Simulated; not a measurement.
**Molecular dynamics, with input and output: GaBH$_{2}$SClF (part 1 of 2)**

System: GaBH$_{2}$SClF.
Method: RKS BLYP-d4/6-31G*.

The geometry comes from this level: PBE0-D4/def2-TZVP.

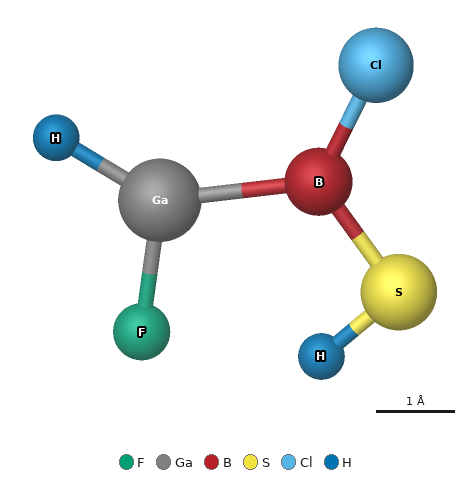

The structure as given in the input (ball-and-stick view, seen at a tilt). Sticks mark near contacts.

Results in brief:

```csv
quantity,value
outcome,finished
mean temperature over the second half,216 K
trajectory,"30 steps, 30 fs"
ensemble,nvt_langevin
temperature in the input,300 K
time step,1 fs
potential energy (last step),−79157.2755 eV
mean-field energy (last step),−79156.8083 eV
dispersion energy (last step),−0.4672 eV
SCF solution under orbital rotations (last step),stable
largest force (length of the vector) (last step),2.119 eV/Å
dipole moment (last step),0.65 D
hardware,"4 threads of Arm Neoverse V2, 23 GiB of memory available, shared host"
wall time,36 s (CPU time 2.2 min)
peak memory,0.16 GiB
```

Notes:

So short a trajectory is not equilibrated. The logged temperature at the start can lie below the typed one, since it is counted over all degrees of freedom.

The input:
```yaml
crystal:
  periodic: [false, false, false]
  atoms:
    - {symbol: F, position_ang: [0.076420, -1.705614, 1.198800]}
    - {symbol: Ga, position_ang: [-0.316142, 0.031212, 1.202474]}
    - {symbol: B, position_ang: [0.026844, 0.724574, -0.739006]}
    - {symbol: S, position_ang: [0.599542, -0.458981, -1.930896]}
    - {symbol: Cl, position_ang: [-0.214342, 2.381324, -1.251316]}
    - {symbol: H, position_ang: [-0.789009, 0.532992, 2.600686]}
    - {symbol: H, position_ang: [0.616687, -1.505496, -1.080752]}
basis:
  gaussian: {orbitals: "6-31G*"}
hamiltonian: {xc: {name: BLYP}, dispersion: d4}
md: {timestep: 1 fs, n_steps: 30, ensemble: nvt_langevin, temperature: 300, initial_velocities: maxwell_boltzmann, friction: 0.01, seed: 655}
```

Run as:
```bash
dft run in.yaml --threads 4 --pin off --events-out ev --progress --plain --max-ram 10444MiB
```

The program's output:
```
Functional definition: BLYP
  name "BLYP"
  cite "Becke, Phys. Rev. A 38, 3098 (1988) doi:10.1103/PhysRevA.38.3098"
  cite "Lee, Yang & Parr, Phys. Rev. B 37, 785 (1988) doi:10.1103/PhysRevB.37.785"
  parameter beta = 0.0042
  parameter a = 0.04918
  parameter b = 0.132
  parameter c = 0.2533
  parameter d = 0.349
  exchange = b88_x(beta = beta)
  correlation = lyp_c(a = a, b = b, c = c, d = d)
1186 factors; their error is unknown
mean field evaluation 1: about -79152.8787 eV, gradient 5.0e1 eV
mean field evaluation 2: about -79106.6886 eV, gradient 1.7e2 eV
mean field evaluation 4: about -79156.7862 eV, gradient 1.0e1 eV
mean field evaluation 8: about -79156.9939 eV, gradient 1.3e-1 eV
mean field evaluation 16: about -79156.9432 eV, gradient 6.2e-4 eV
mean field -79156.94324372 eV, -2908.9640097035 hartree, gradient 3.4e-5 eV, S^2 0.000000; 0 other end points of the search recorded, 0 dependent functions left out
the calculation of the forces begins
reference -79156.94362074 eV, -2908.9640235588 hartree; 40, 40 occupied and 67, 67 virtual orbitals, 1186 factors
md step     0: t =     0.00 fs  T =   257.1 K  F+E_penalty+E_count = -79157.41174118 eV  E_kin = 0.232668 eV  (28 SCF iters)
these checks for a lower state are left out or cut short: starts, cluster_reference, orbital_swaps, neighbouring_geometries, increment
1186 factors; their error is unknown
mean field -79156.93312215 eV, -2908.9636377427 hartree, gradient 1.7e-5 eV, S^2 0.000000; 0 other end points of the search recorded, 0 dependent functions left out
the calculation of the forces begins
reference -79156.93349923 eV, -2908.9636516001 hartree; 40, 40 occupied and 67, 67 virtual orbitals, 1186 factors
md step     1: t =     1.00 fs  T =   244.2 K  F+E_penalty+E_count = -79157.40156812 eV  E_kin = 0.220987 eV  (31 SCF iters, 3 dispersion substeps)
[... from here on the SCF iterations and repeated set-up lines of each step are left out, up to the last step ...]
md step     2: t =     2.00 fs  T =   242.8 K  F+E_penalty+E_count = -79157.39211788 eV  E_kin = 0.219653 eV  (31 SCF iters, 3 dispersion substeps)
md step     3: t =     3.00 fs  T =   250.3 K  F+E_penalty+E_count = -79157.38558237 eV  E_kin = 0.226487 eV  (30 SCF iters, 3 dispersion substeps)
md step     4: t =     4.00 fs  T =   255.8 K  F+E_penalty+E_count = -79157.37896565 eV  E_kin = 0.231452 eV  (30 SCF iters, 3 dispersion substeps)
md step     5: t =     5.00 fs  T =   231.2 K  F+E_penalty+E_count = -79157.36676098 eV  E_kin = 0.209223 eV  (31 SCF iters, 3 dispersion substeps)
md step     6: t =     6.00 fs  T =   230.6 K  F+E_penalty+E_count = -79157.34791727 eV  E_kin = 0.208620 eV  (32 SCF iters, 3 dispersion substeps)
md step     7: t =     7.00 fs  T =   229.0 K  F+E_penalty+E_count = -79157.32567640 eV  E_kin = 0.207191 eV  (31 SCF iters, 3 dispersion substeps)
md step     8: t =     8.00 fs  T =   216.8 K  F+E_penalty+E_count = -79157.30474270 eV  E_kin = 0.196124 eV  (31 SCF iters, 3 dispersion substeps)
md step     9: t =     9.00 fs  T =   193.7 K  F+E_penalty+E_count = -79157.28641266 eV  E_kin = 0.175245 eV  (31 SCF iters, 3 dispersion substeps)
md step    10: t =    10.00 fs  T =   181.1 K  F+E_penalty+E_count = -79157.27281079 eV  E_kin = 0.163868 eV  (31 SCF iters, 3 dispersion substeps)
md step    11: t =    11.00 fs  T =   165.7 K  F+E_penalty+E_count = -79157.26464058 eV  E_kin = 0.149952 eV  (31 SCF iters, 3 dispersion substeps)
md step    12: t =    12.00 fs  T =   179.0 K  F+E_penalty+E_count = -79157.26089073 eV  E_kin = 0.161990 eV  (31 SCF iters, 3 dispersion substeps)
md step    13: t =    13.00 fs  T =   161.9 K  F+E_penalty+E_count = -79157.25914745 eV  E_kin = 0.146523 eV  (32 SCF iters, 3 dispersion substeps)
md step    14: t =    14.00 fs  T =   171.0 K  F+E_penalty+E_count = -79157.25796026 eV  E_kin = 0.154745 eV  (32 SCF iters, 3 dispersion substeps)
md step    15: t =    15.00 fs  T =   164.7 K  F+E_penalty+E_count = -79157.25733378 eV  E_kin = 0.149008 eV  (32 SCF iters, 3 dispersion substeps)
md step    16: t =    16.00 fs  T =   154.4 K  F+E_penalty+E_count = -79157.26040697 eV  E_kin = 0.139748 eV  (31 SCF iters, 3 dispersion substeps)
md step    17: t =    17.00 fs  T =   164.2 K  F+E_penalty+E_count = -79157.26452928 eV  E_kin = 0.148575 eV  (32 SCF iters, 3 dispersion substeps)
md step    18: t =    18.00 fs  T =   187.2 K  F+E_penalty+E_count = -79157.26462820 eV  E_kin = 0.169383 eV  (31 SCF iters, 3 dispersion substeps)
md step    19: t =    19.00 fs  T =   206.8 K  F+E_penalty+E_count = -79157.26120879 eV  E_kin = 0.187086 eV  (32 SCF iters, 3 dispersion substeps)
md step    20: t =    20.00 fs  T =   196.5 K  F+E_penalty+E_count = -79157.25839711 eV  E_kin = 0.177801 eV  (32 SCF iters, 3 dispersion substeps)
md step    21: t =    21.00 fs  T =   207.7 K  F+E_penalty+E_count = -79157.26142849 eV  E_kin = 0.187970 eV  (32 SCF iters, 3 dispersion substeps)
md step    22: t =    22.00 fs  T =   214.6 K  F+E_penalty+E_count = -79157.27166309 eV  E_kin = 0.194219 eV  (31 SCF iters, 3 dispersion substeps)
md step    23: t =    23.00 fs  T =   223.5 K  F+E_penalty+E_count = -79157.28112467 eV  E_kin = 0.202247 eV  (31 SCF iters, 3 dispersion substeps)
md step    24: t =    24.00 fs  T =   261.6 K  F+E_penalty+E_count = -79157.28346549 eV  E_kin = 0.236678 eV  (31 SCF iters, 3 dispersion substeps)
md step    25: t =    25.00 fs  T =   284.4 K  F+E_penalty+E_count = -79157.27566251 eV  E_kin = 0.257327 eV  (31 SCF iters, 3 dispersion substeps)
md step    26: t =    26.00 fs  T =   247.6 K  F+E_penalty+E_count = -79157.26211778 eV  E_kin = 0.223990 eV  (30 SCF iters, 3 dispersion substeps)
md step    27: t =    27.00 fs  T =   243.8 K  F+E_penalty+E_count = -79157.24979708 eV  E_kin = 0.220600 eV  (30 SCF iters, 3 dispersion substeps)
md step    28: t =    28.00 fs  T =   220.8 K  F+E_penalty+E_count = -79157.24561098 eV  E_kin = 0.199746 eV  (30 SCF iters, 3 dispersion substeps)
md step    29: t =    29.00 fs  T =   216.5 K  F+E_penalty+E_count = -79157.25504861 eV  E_kin = 0.195888 eV  (30 SCF iters, 3 dispersion substeps)
these checks for a lower state are left out or cut short: starts, cluster_reference, orbital_swaps, neighbouring_geometries, increment
1186 factors; their error is unknown
mean field -79156.80793621 eV, -2908.9590372444 hartree, gradient 1.7e-5 eV, S^2 0.000000; 0 other end points of the search recorded, 0 dependent functions left out
the calculation of the forces begins
reference -79156.80831432 eV, -2908.9590511396 hartree; 40, 40 occupied and 67, 67 virtual orbitals, 1186 factors
1186 factors; their error is unknown
mean field evaluation 256: about -79156.5927 eV, gradient 1.2e1 eV
mean field -79156.80793621 eV, -2908.9590372444 hartree, gradient 1.6e-5 eV, S^2 0.000000; 1 other end points of the search recorded, 0 dependent functions left out
the calculation of the forces begins
reference -79156.80831432 eV, -2908.9590511396 hartree; 40, 40 occupied and 67, 67 virtual orbitals, 1186 factors
md step    30: t =    30.00 fs  T =   263.6 K  F+E_penalty+E_count = -79157.27513097 eV  E_kin = 0.238477 eV  (30 SCF iters, 3 dispersion substeps)
```

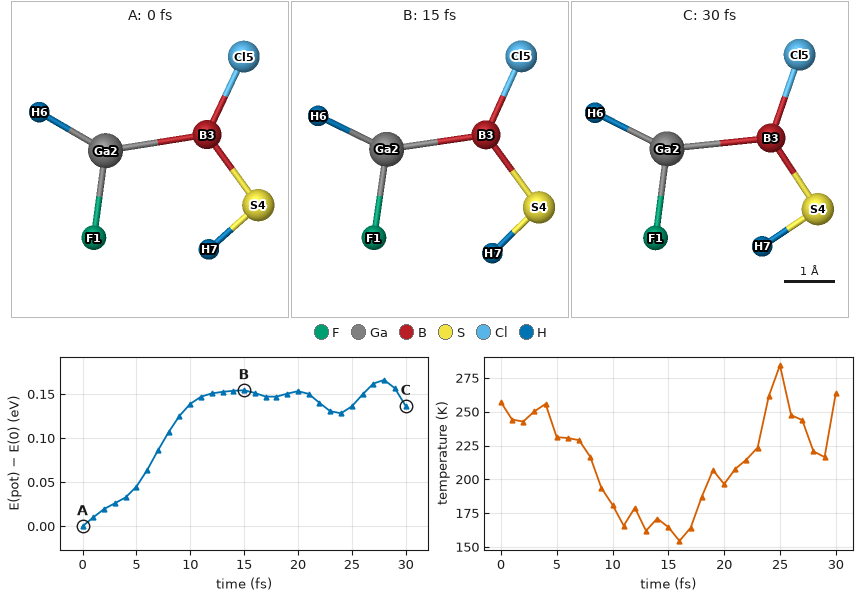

Frames of the molecular dynamics (ball-and-stick, seen on its broad side) above the curves, on which the letters mark them. The trajectory kept here has 31 frames over 30 fs. The temperature starts at 257 K, ranges from 154 to 284 K and averages 216 K over the second half. The potential energy ends 0.137 eV above its first value. After an unweighted best fit of the last frame on the first, the root-mean-square displacement is 0.12 Å.

```
Total energy: -79157.27550908 eV, -2908.9762202304 hartree
Atom 0 at     0.102076    -1.719844     1.146074 Å, force    -0.086638     0.126407    -0.096282 eV/Å
Atom 1 at    -0.353324     0.046018     1.153236 Å, force     0.043658    -0.248127     0.534751 eV/Å
Atom 2 at     0.166668     0.690943    -0.800080 Å, force    -1.059283     1.301925     1.293983 eV/Å
Atom 3 at     0.622813    -0.534634    -1.949193 Å, force     0.319085    -0.619164    -0.894170 eV/Å
Atom 4 at    -0.218801     2.406335    -1.154893 Å, force     0.346422    -0.171476    -0.318536 eV/Å
Atom 5 at    -0.990413     0.436191     2.608191 Å, force     0.225456    -0.051902    -0.593988 eV/Å
Atom 6 at     0.466158    -1.500275    -1.003151 Å, force     0.211300    -0.337662     0.074242 eV/Å
Dipole moment:    -0.021238     0.118101    -0.061553 e Å
```

Trajectory as extended XYZ (Å, eV, eV/Å), 31 frames, from step=0 to step=30:
```
7
Properties=species:S:1:pos:R:3:forces:R:3 step=0 time_fs=0.0 energy=-79157.41174 temperature=257.1
F     0.0764   -1.7056    1.1988    0.1245  -0.5109  -0.0366
Ga   -0.3161    0.0312    1.2025   -0.0641   0.3881  -0.0910
B     0.0268    0.7246   -0.7390   -0.0929  -0.0564   0.4110
S     0.5995   -0.4590   -1.9309    0.2223  -0.1849  -0.7032
Cl   -0.2143    2.3813   -1.2513   -0.1085   0.6457  -0.1433
H    -0.7890    0.5330    2.6007   -0.0892   0.0822   0.2749
H     0.6167   -1.5055   -1.0808    0.0079  -0.3637   0.2881
7
Properties=species:S:1:pos:R:3:forces:R:3 step=1 time_fs=1.0 energy=-79157.40157 temperature=244.2
F     0.0777   -1.7049    1.1998    0.1083  -0.5019  -0.0464
Ga   -0.3180    0.0315    1.1997    0.0170   0.3352  -0.1422
B     0.0340    0.7318   -0.7356   -0.0839  -0.3280   0.3633
S     0.5997   -0.4610   -1.9318    0.1919   0.1322  -0.8411
Cl   -0.2142    2.3809   -1.2466   -0.1000   0.7625  -0.1896
H    -0.7692    0.5292    2.5983   -0.1370   0.1213   0.3658
H     0.6062   -1.5152   -1.1069    0.0037  -0.5213   0.4903
7
Properties=species:S:1:pos:R:3:forces:R:3 step=2 time_fs=2.0 energy=-79157.39212 temperature=242.8
F     0.0788   -1.7043    1.2003    0.0891  -0.4817  -0.0539
Ga   -0.3198    0.0322    1.1969    0.0771   0.2934  -0.1273
B     0.0413    0.7388   -0.7321   -0.0779  -0.5924   0.3148
S     0.5999   -0.4630   -1.9329    0.1685   0.3136  -0.8720
Cl   -0.2143    2.3807   -1.2420   -0.0903   0.8695  -0.2343
H    -0.7514    0.5280    2.6002   -0.1609   0.1351   0.3901
H     0.5959   -1.5314   -1.1312   -0.0056  -0.5376   0.5826
7
Properties=species:S:1:pos:R:3:forces:R:3 step=3 time_fs=3.0 energy=-79157.38558 temperature=250.3
F     0.0798   -1.7038    1.2002    0.0687  -0.4596  -0.0596
Ga   -0.3217    0.0329    1.1944    0.1096   0.2776  -0.0188
B     0.0482    0.7455   -0.7283   -0.0736  -0.8504   0.2634
S     0.6000   -0.4650   -1.9340    0.1460   0.3450  -0.7902
Cl   -0.2145    2.3805   -1.2373   -0.0810   0.9745  -0.2786
H    -0.7346    0.5281    2.6092   -0.1561   0.1166   0.3205
H     0.5845   -1.5533   -1.1526   -0.0136  -0.4037   0.5634
7
Properties=species:S:1:pos:R:3:forces:R:3 step=4 time_fs=4.0 energy=-79157.37897 temperature=255.8
F     0.0809   -1.7035    1.1999    0.0470  -0.4304  -0.0651
Ga   -0.3238    0.0338    1.1919    0.1228   0.2697   0.1704
B     0.0543    0.7512   -0.7237   -0.0672  -1.0798   0.1861
S     0.6000   -0.4671   -1.9355    0.1167   0.2413  -0.6067
Cl   -0.2144    2.3802   -1.2325   -0.0717   1.0644  -0.3161
H    -0.7191    0.5286    2.6236   -0.1332   0.0758   0.1806
H     0.5720   -1.5790   -1.1697   -0.0144  -0.1409   0.4508
7
Properties=species:S:1:pos:R:3:forces:R:3 step=5 time_fs=5.0 energy=-79157.36676 temperature=231.2
F     0.0819   -1.7035    1.1997    0.0248  -0.3943  -0.0722
Ga   -0.3259    0.0349    1.1892    0.1337   0.2522   0.3835
B     0.0605    0.7559   -0.7187   -0.0642  -1.2633   0.0885
S     0.5997   -0.4693   -1.9375    0.0810   0.0673  -0.3791
Cl   -0.2144    2.3799   -1.2280   -0.0611   1.1312  -0.3437
H    -0.7050    0.5278    2.6395   -0.1093   0.0332   0.0247
H     0.5592   -1.6049   -1.1822   -0.0049   0.1737   0.2982
7
Properties=species:S:1:pos:R:3:forces:R:3 step=6 time_fs=6.0 energy=-79157.34792 temperature=230.6
F     0.0831   -1.7038    1.1988    0.0007  -0.3483  -0.0798
Ga   -0.3281    0.0361    1.1868    0.1528   0.2174   0.5929
B     0.0674    0.7595   -0.7136   -0.0711  -1.3936  -0.0191
S     0.5993   -0.4714   -1.9398    0.0448  -0.0941  -0.1712
Cl   -0.2147    2.3797   -1.2237   -0.0477   1.1702  -0.3603
H    -0.6915    0.5254    2.6558   -0.0909  -0.0046  -0.1264
H     0.5472   -1.6276   -1.1920    0.0114   0.4531   0.1638
7
Properties=species:S:1:pos:R:3:forces:R:3 step=7 time_fs=7.0 energy=-79157.32568 temperature=229.0
F     0.0845   -1.7046    1.1976   -0.0271  -0.2877  -0.0869
Ga   -0.3306    0.0373    1.1842    0.1820   0.1612   0.7939
B     0.0747    0.7620   -0.7083   -0.0866  -1.4758  -0.1377
S     0.5988   -0.4733   -1.9422    0.0136  -0.1713  -0.0303
Cl   -0.2150    2.3797   -1.2193   -0.0309   1.1820  -0.3666
H    -0.6775    0.5237    2.6710   -0.0795  -0.0378  -0.2643
H     0.5357   -1.6447   -1.2025    0.0286   0.6295   0.0919
```
